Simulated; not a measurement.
# Vibrational modes of VO₂

VO₂ (space group C2/m, No. 12). The arrows show how the atoms move in three of the vibrations at the zone centre; half a period later all arrows turn round. Modes computed with PBEsol+U by linear response, at the computed lattice constants.

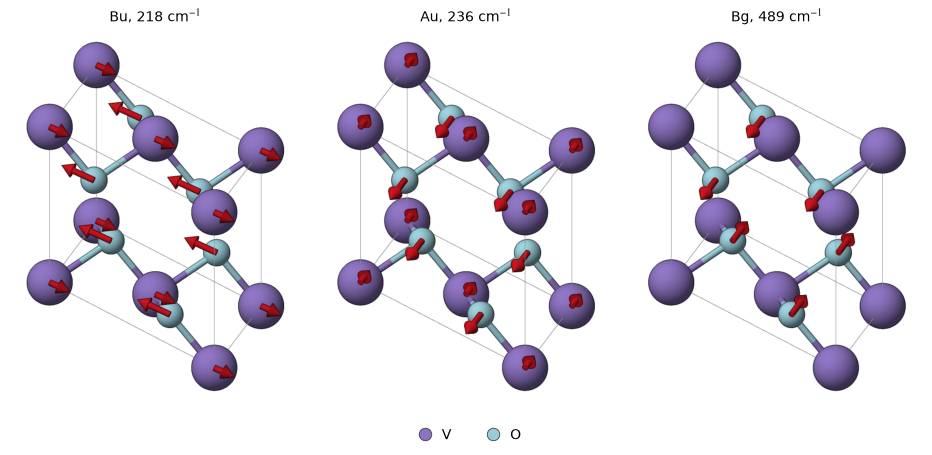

- The Bu mode at 218 cm⁻¹: O has 61 % of the kinetic energy.
- The Au mode at 236 cm⁻¹: O has 61 % of the kinetic energy.
- The Bg mode at 489 cm⁻¹: only O atoms move.

The run is spin-polarised and ferromagnetic; other magnetic orders weren't compared here.

Run time: 11 s on 1 × NVIDIA GB200 with 16 threads of Arm Neoverse V2, shared host (DFPT phonons, PBEsol+U, spin-polarised, VO2, 3 atoms, k-mesh 10×10×6, cutoff 420 eV).
